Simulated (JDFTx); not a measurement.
**Run report: IrRu, geometry relaxation (part 1 of 3)**

IrRu (P-6m2, 2 atoms in the cell), computed with Kohn-Sham DFT of a periodic cell, TPSS, SG15-PBE-1.2, no spin polarisation (JDFTx 1.7.0 (patched build)).

The structure derives from a Materials Project entry.

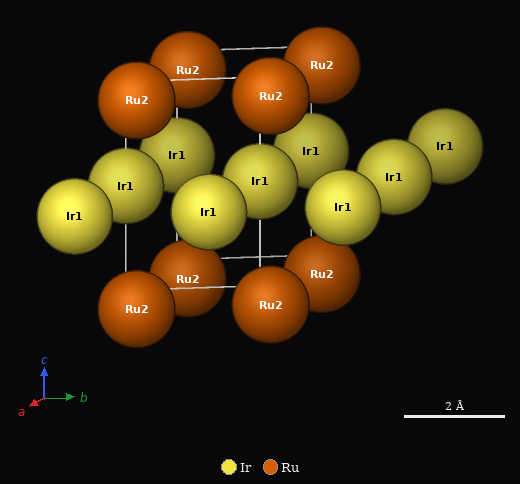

*The starting structure (spheres-only view of the cell of the calculation, repeated 2 × 2 × 1, seen slightly off an axis; atoms are numbered from 1 in the order of the input). An atom can appear more than once, as a periodic image.*

## Input
```
include IrRu.lattice
coords-type Lattice
include IrRu.ionpos

ion-species pseudo/Ir.upf
ion-species pseudo/Ru.upf
elec-cutoff 40 320
elec-ex-corr mgga-TPSS
kpoint-folding 3 3 2
elec-smearing Fermi 0.0018374661
elec-n-bands 23
electronic-SCF nIterations 100 energyDiffThreshold 1e-09
electronic-minimize nIterations 30 energyDiffThreshold 1e-7
forces-output-coords Cartesian
lattice-minimize nIterations 40 energyDiffThreshold 1e-6

dump-name run.$VAR
dump End Ecomponents EigStats BandEigs Kpoints Forces Stress
```

## File IrRu.lattice
```
lattice \
    5.1493356627    -2.5746678314     0.0000000000 \
    0.0000000000     4.4594554965     0.0000000000 \
    0.0000000000     0.0000000000     8.1838324769
```

## File IrRu.ionpos
```
ion Ir     0.0000000000     0.0000000000     0.5000000000 1
ion Ru     0.6666666667     0.3333333333     0.0000000000 1
```

Launch command:
```bash
jdftx -c 1 -i IrRu.in -o IrRu.out
```

## Output
```
*************** JDFTx 1.7.0 (patched build) ***************

Input parsed successfully to the following command list (including defaults):
[... the input with its defaults ...]

---------- Setting up symmetries ----------

Found 24 point-group symmetries of the bravais lattice
Found 12 space-group symmetries with basis
Applied RMS atom displacement 1.48649e-10 bohrs to make symmetries exact.

---------- Initializing the Grid ----------
R =
[      5.14934     -2.57467            0  ]
[            0      4.45946            0  ]
[            0            0      8.18383  ]
unit cell volume = 187.927
G =
[    1.22019   0.704479         -0  ]
[          0    1.40896          0  ]
[          0         -0   0.767756  ]
Minimum fftbox size, Smin = [  44  44  68  ]
Chosen fftbox size, S = [  48  48  70  ]

---------- Initializing tighter grid for wavefunction operations ----------
R =
[      5.14934     -2.57467            0  ]
[            0      4.45946            0  ]
[            0            0      8.18383  ]
unit cell volume = 187.927
G =
[    1.22019   0.704479         -0  ]
[          0    1.40896          0  ]
[          0         -0   0.767756  ]
Minimum fftbox size, Smin = [  32  32  48  ]
Chosen fftbox size, S = [  32  32  48  ]

---------- Exchange Correlation functional ----------
Initalized TPSS mGGA exchange.
Initalized TPSS mGGA correlation.

---------- Setting up pseudopotentials ----------
Width of ionic core gaussian charges (only for fluid interactions / plotting) set to 0

Reading pseudopotential file 'pseudo/Ir.upf':
  'Ir' pseudopotential, 'PBE' functional
  Generated using ONCVPSP code by D. R. Hamann
  17 valence electrons, 0 orbitals, 8 projectors, 602 radial grid points, with lMax = 3
  Core radius for overlap checks: 2.55 bohrs.

Reading pseudopotential file 'pseudo/Ru.upf':
  'Ru' pseudopotential, 'PBE' functional
  Generated using ONCVPSP code by D. R. Hamann
  16 valence electrons, 0 orbitals, 6 projectors, 602 radial grid points, with lMax = 2
  Core radius for overlap checks: 2.31 bohrs.

Initialized 2 species with 2 total atoms.

Folded 1 k-points by 3x3x2 to 18 k-points.

---------- Setting up k-points, bands, fillings ----------
Adding inversion symmetry to k-mesh for non-inversion-symmetric unit cell.
Reduced to 6 k-points under symmetry.
Computing the number of bands and number of electrons
Calculating initial fillings.
nElectrons:  33.000000   nBands: 23   nStates: 6

----- Setting up reduced wavefunction bases (one per k-point) -----
average nbasis = 2266.944 , ideal nbasis = 2270.773

---------- Setting up ewald sum ----------
Optimum gaussian width for ewald sums = 2.035799 bohr.
Real space sum over 1521 unit cells with max indices [  6  6  4  ]
Reciprocal space sum over 2057 terms with max indices [  5  5  8  ]

---------- Allocating electronic variables ----------
Initializing wave functions:  (No orbitals for LCAO)  bandwidth-limited random numbers

--------- Lattice Minimization ---------

Setting the auxilliary hamiltonian equal to the subspace hamiltonian.

-------- Electronic minimization -----------
Will mix electronic and kinetic density at each iteration.
	FillingsUpdate:  mu: +1.772616111  nElectrons: 33.000000
	FillingsUpdate:  mu: -0.331462780  nElectrons: 33.000000
SCF: Cycle:  0   F: -190.713260180091424   dF: -4.394e+01   |Residual|: 1.511e+01   |deigs|: 2.261e+00
	FillingsUpdate:  mu: +0.179898857  nElectrons: 33.000000
SCF: Cycle:  1   F: -191.780489298583973   dF: -1.067e+00   |Residual|: 1.119e+01   |deigs|: 9.120e-01
	FillingsUpdate:  mu: +1.432298283  nElectrons: 33.000000
SCF: Cycle:  2   F: -192.981272415384865   dF: -1.201e+00   |Residual|: 9.586e+00   |deigs|: 1.392e+00
	FillingsUpdate:  mu: +1.137507871  nElectrons: 33.000000
SCF: Cycle:  3   F: -199.315941135991608   dF: -6.335e+00   |Residual|: 4.251e+00   |deigs|: 3.646e-01
	FillingsUpdate:  mu: +0.949003118  nElectrons: 33.000000
SCF: Cycle:  4   F: -199.001337375225006   dF: +3.146e-01   |Residual|: 2.118e+00   |deigs|: 2.371e-01
	FillingsUpdate:  mu: +0.898863962  nElectrons: 33.000000
SCF: Cycle:  5   F: -199.826250727375935   dF: -8.249e-01   |Residual|: 1.300e+00   |deigs|: 1.068e-01
	FillingsUpdate:  mu: +0.872499398  nElectrons: 33.000000
SCF: Cycle:  6   F: -200.174241992707010   dF: -3.480e-01   |Residual|: 1.147e+00   |deigs|: 5.002e-02
	FillingsUpdate:  mu: +0.913674157  nElectrons: 33.000000
SCF: Cycle:  7   F: -200.431824309423945   dF: -2.576e-01   |Residual|: 2.749e-01   |deigs|: 5.169e-02
	FillingsUpdate:  mu: +0.914519087  nElectrons: 33.000000
SCF: Cycle:  8   F: -200.437282190661932   dF: -5.458e-03   |Residual|: 1.913e-01   |deigs|: 2.332e-03
	FillingsUpdate:  mu: +0.918294185  nElectrons: 33.000000
SCF: Cycle:  9   F: -200.441141251131427   dF: -3.859e-03   |Residual|: 5.400e-02   |deigs|: 7.562e-03
	FillingsUpdate:  mu: +0.916578747  nElectrons: 33.000000
SCF: Cycle: 10   F: -200.440982571469988   dF: +1.587e-04   |Residual|: 3.774e-02   |deigs|: 1.594e-03
	FillingsUpdate:  mu: +0.917310378  nElectrons: 33.000000
SCF: Cycle: 11   F: -200.437259826543908   dF: +3.723e-03   |Residual|: 1.032e-01   |deigs|: 2.405e-03
	FillingsUpdate:  mu: +0.916656107  nElectrons: 33.000000
SCF: Cycle: 12   F: -200.439016274222951   dF: -1.756e-03   |Residual|: 7.997e-02   |deigs|: 6.735e-04
	FillingsUpdate:  mu: +0.915484592  nElectrons: 33.000000
SCF: Cycle: 13   F: -200.441529232052261   dF: -2.513e-03   |Residual|: 1.081e-02   |deigs|: 1.639e-03
	FillingsUpdate:  mu: +0.915638618  nElectrons: 33.000000
SCF: Cycle: 14   F: -200.441571231080871   dF: -4.200e-05   |Residual|: 5.817e-03   |deigs|: 1.509e-04
	FillingsUpdate:  mu: +0.915721530  nElectrons: 33.000000
SCF: Cycle: 15   F: -200.441585535751869   dF: -1.430e-05   |Residual|: 1.420e-03   |deigs|: 1.220e-04
	FillingsUpdate:  mu: +0.915740216  nElectrons: 33.000000
SCF: Cycle: 16   F: -200.441585383917953   dF: +1.518e-07   |Residual|: 1.239e-03   |deigs|: 1.781e-05
	FillingsUpdate:  mu: +0.915737459  nElectrons: 33.000000
SCF: Cycle: 17   F: -200.441585891198315   dF: -5.073e-07   |Residual|: 2.520e-04   |deigs|: 2.340e-05
	FillingsUpdate:  mu: +0.915726364  nElectrons: 33.000000
SCF: Cycle: 18   F: -200.441585898099476   dF: -6.901e-09   |Residual|: 1.141e-04   |deigs|: 1.437e-05
	FillingsUpdate:  mu: +0.915724223  nElectrons: 33.000000
SCF: Cycle: 19   F: -200.441585900659391   dF: -2.560e-09   |Residual|: 6.323e-05   |deigs|: 3.322e-06
	FillingsUpdate:  mu: +0.915724967  nElectrons: 33.000000
SCF: Cycle: 20   F: -200.441585901861828   dF: -1.202e-09   |Residual|: 2.031e-05   |deigs|: 1.210e-06
	FillingsUpdate:  mu: +0.915725041  nElectrons: 33.000000
SCF: Cycle: 21   F: -200.441585902005500   dF: -1.437e-10   |Residual|: 7.219e-06   |deigs|: 8.435e-07
	FillingsUpdate:  mu: +0.915724955  nElectrons: 33.000000
SCF: Cycle: 22   F: -200.441585902021188   dF: -1.569e-11   |Residual|: 8.601e-06   |deigs|: 7.128e-07
SCF: Converged (|Delta E|<1.000000e-09 for 2 iters).

Setting wave functions to eigenvectors of Hamiltonian
# Lattice vectors:
R =
[      5.14934     -2.57467            0  ]
[            0      4.45946            0  ]
[            0            0      8.18383  ]
unit cell volume = 187.927

# Strain tensor in Cartesian coordinates:
[            0            0            0  ]
[            0            0            0  ]
[            0            0            0  ]

# Stress tensor in Cartesian coordinates [Eh/a0^3]:
[ -0.000894103  1.00248e-14            0  ]
[  1.00248e-14 -0.000894103            0  ]
[            0            0   0.00059339  ]

# Ionic positions in lattice coordinates:
ion Ir   0.000000000016667  -0.000000000016667   0.500000000000000 1
ion Ru   0.666666666683333   0.333333333316667   0.000000000000000 1

# Forces in Cartesian coordinates:
force Ir   0.000000000000000   0.000000000000000   0.000000000000000 1
force Ru   0.000000000000000   0.000000000000000   0.000000000000000 1

# Energy components:
   Eewald =     -173.0008507669365372
       EH =       28.7752151927970772
     Eloc =     -112.8819673218664263
      Enl =       14.7093771894858119
      Exc =      -20.3724331291826566
       KE =       62.3307225903189774
-------------------------------------
     Etot =     -200.4399362453837909
       TS =        0.0016496566373932
-------------------------------------
        F =     -200.4415859020211883

LatticeMinimize: Iter:   0  F: -200.441585902021188  |grad|_K:  4.583e-02

-------- Electronic minimization -----------
Will mix electronic and kinetic density at each iteration.
	FillingsUpdate:  mu: +0.915724955  nElectrons: 33.000000
	FillingsUpdate:  mu: +0.904332969  nElectrons: 33.000000
SCF: Cycle:  0   F: -200.441795343937486   dF: -3.425e-03   |Residual|: 1.712e-01   |deigs|: 1.986e-04
	FillingsUpdate:  mu: +0.908695929  nElectrons: 33.000000
SCF: Cycle:  1   F: -200.441508705894535   dF: +2.866e-04   |Residual|: 8.475e-02   |deigs|: 6.349e-03
	FillingsUpdate:  mu: +0.907308662  nElectrons: 33.000000
SCF: Cycle:  2   F: -200.415264794794155   dF: +2.624e-02   |Residual|: 2.469e-01   |deigs|: 5.673e-03
	FillingsUpdate:  mu: +0.909024819  nElectrons: 33.000000
SCF: Cycle:  3   F: -200.443451524579956   dF: -2.819e-02   |Residual|: 1.736e-02   |deigs|: 4.465e-03
	FillingsUpdate:  mu: +0.908523743  nElectrons: 33.000000
SCF: Cycle:  4   F: -200.443558772740602   dF: -1.072e-04   |Residual|: 7.004e-03   |deigs|: 5.545e-04
	FillingsUpdate:  mu: +0.908678783  nElectrons: 33.000000
SCF: Cycle:  5   F: -200.443562760678077   dF: -3.988e-06   |Residual|: 5.029e-03   |deigs|: 2.417e-04
	FillingsUpdate:  mu: +0.908582908  nElectrons: 33.000000
SCF: Cycle:  6   F: -200.443571043201672   dF: -8.283e-06   |Residual|: 1.368e-03   |deigs|: 1.293e-04
	FillingsUpdate:  mu: +0.908583367  nElectrons: 33.000000
SCF: Cycle:  7   F: -200.443571413032032   dF: -3.698e-07   |Residual|: 2.597e-04   |deigs|: 1.768e-05
	FillingsUpdate:  mu: +0.908580131  nElectrons: 33.000000
SCF: Cycle:  8   F: -200.443571393647318   dF: +1.938e-08   |Residual|: 3.332e-04   |deigs|: 7.603e-06
	FillingsUpdate:  mu: +0.908588266  nElectrons: 33.000000
SCF: Cycle:  9   F: -200.443571424989017   dF: -3.134e-08   |Residual|: 6.774e-05   |deigs|: 1.129e-05
	FillingsUpdate:  mu: +0.908587006  nElectrons: 33.000000
SCF: Cycle: 10   F: -200.443571425592125   dF: -6.031e-10   |Residual|: 1.533e-05   |deigs|: 2.881e-06
	FillingsUpdate:  mu: +0.908586380  nElectrons: 33.000000
SCF: Cycle: 11   F: -200.443571425637458   dF: -4.533e-11   |Residual|: 1.659e-05   |deigs|: 8.189e-07
SCF: Converged (|Delta E|<1.000000e-09 for 2 iters).

Setting wave functions to eigenvectors of Hamiltonian
# Lattice vectors:
R =
[      5.17571     -2.58785            0  ]
[ -2.95681e-13      4.48229            0  ]
[            0            0      8.15602  ]
unit cell volume = 189.212

# Strain tensor in Cartesian coordinates:
[   0.00512134 -5.74144e-14            0  ]
[ -5.74211e-14   0.00512134            0  ]
[            0            0  -0.00339889  ]

# Stress tensor in Cartesian coordinates [Eh/a0^3]:
[ -0.000762865            0            0  ]
[            0 -0.000762865            0  ]
[            0            0  0.000611889  ]

# Ionic positions in lattice coordinates:
ion Ir   0.000000000016667  -0.000000000016667   0.500000000000000 1
ion Ru   0.666666666683333   0.333333333316667   0.000000000000000 1

# Forces in Cartesian coordinates:
force Ir   0.000000000000000   0.000000000000000   0.000000000000000 1
force Ru   0.000000000000000   0.000000000000000   0.000000000000000 1

# Energy components:
   Eewald =     -172.5965521789813124
       EH =       28.9653108357795865
     Eloc =     -113.4659283742950322
      Enl =       14.7019629855407512
      Exc =      -20.3659875869282914
       KE =       62.3194030553880296
-------------------------------------
     Etot =     -200.4417912634962704
       TS =        0.0017801621411844
-------------------------------------
        F =     -200.4435714256374581

LatticeMinimize: Iter:   1  F: -200.443571425637458  |grad|_K:  4.097e-02  alpha:  1.000e+00  linmin: -9.970e-01

-------- Electronic minimization -----------
Will mix electronic and kinetic density at each iteration.
	FillingsUpdate:  mu: +0.908586380  nElectrons: 33.000000
	FillingsUpdate:  mu: +0.851713387  nElectrons: 33.000000
SCF: Cycle:  0   F: -200.395201322909088   dF: -1.143e-01   |Residual|: 8.826e-01   |deigs|: 6.398e-03
	FillingsUpdate:  mu: +0.873929090  nElectrons: 33.000000
SCF: Cycle:  1   F: -200.441482805625185   dF: -4.628e-02   |Residual|: 2.561e-01   |deigs|: 3.187e-02
	FillingsUpdate:  mu: +0.875484085  nElectrons: 33.000000
SCF: Cycle:  2   F: -200.355776568984396   dF: +8.571e-02   |Residual|: 4.835e-01   |deigs|: 1.533e-02
	FillingsUpdate:  mu: +0.876788196  nElectrons: 33.000000
SCF: Cycle:  3   F: -200.450795479799751   dF: -9.502e-02   |Residual|: 4.815e-02   |deigs|: 1.110e-02
	FillingsUpdate:  mu: +0.875808367  nElectrons: 33.000000
SCF: Cycle:  4   F: -200.449838372971755   dF: +9.571e-04   |Residual|: 5.656e-02   |deigs|: 1.749e-03
	FillingsUpdate:  mu: +0.875620273  nElectrons: 33.000000
SCF: Cycle:  5   F: -200.450896708690834   dF: -1.058e-03   |Residual|: 1.411e-02   |deigs|: 1.089e-03
	FillingsUpdate:  mu: +0.875609042  nElectrons: 33.000000
SCF: Cycle:  6   F: -200.450933000158045   dF: -3.629e-05   |Residual|: 5.747e-03   |deigs|: 1.729e-04
	FillingsUpdate:  mu: +0.875512011  nElectrons: 33.000000
SCF: Cycle:  7   F: -200.450913521141615   dF: +1.948e-05   |Residual|: 7.208e-03   |deigs|: 1.850e-04
	FillingsUpdate:  mu: +0.875552094  nElectrons: 33.000000
SCF: Cycle:  8   F: -200.450933542458301   dF: -2.002e-05   |Residual|: 1.452e-03   |deigs|: 1.546e-04
	FillingsUpdate:  mu: +0.875559469  nElectrons: 33.000000
SCF: Cycle:  9   F: -200.450934113945266   dF: -5.715e-07   |Residual|: 4.256e-04   |deigs|: 2.916e-05
	FillingsUpdate:  mu: +0.875561959  nElectrons: 33.000000
SCF: Cycle: 10   F: -200.450934150683878   dF: -3.674e-08   |Residual|: 1.526e-04   |deigs|: 1.180e-05
	FillingsUpdate:  mu: +0.875561066  nElectrons: 33.000000
SCF: Cycle: 11   F: -200.450934158689392   dF: -8.006e-09   |Residual|: 7.271e-05   |deigs|: 2.927e-06
	FillingsUpdate:  mu: +0.875559017  nElectrons: 33.000000
SCF: Cycle: 12   F: -200.450934159712290   dF: -1.023e-09   |Residual|: 1.958e-05   |deigs|: 3.331e-06
	FillingsUpdate:  mu: +0.875559701  nElectrons: 33.000000
SCF: Cycle: 13   F: -200.450934159934633   dF: -2.223e-10   |Residual|: 1.435e-05   |deigs|: 1.059e-06
	FillingsUpdate:  mu: +0.875559626  nElectrons: 33.000000
SCF: Cycle: 14   F: -200.450934160008700   dF: -7.407e-11   |Residual|: 7.748e-06   |deigs|: 4.042e-07
SCF: Converged (|Delta E|<1.000000e-09 for 2 iters).
```
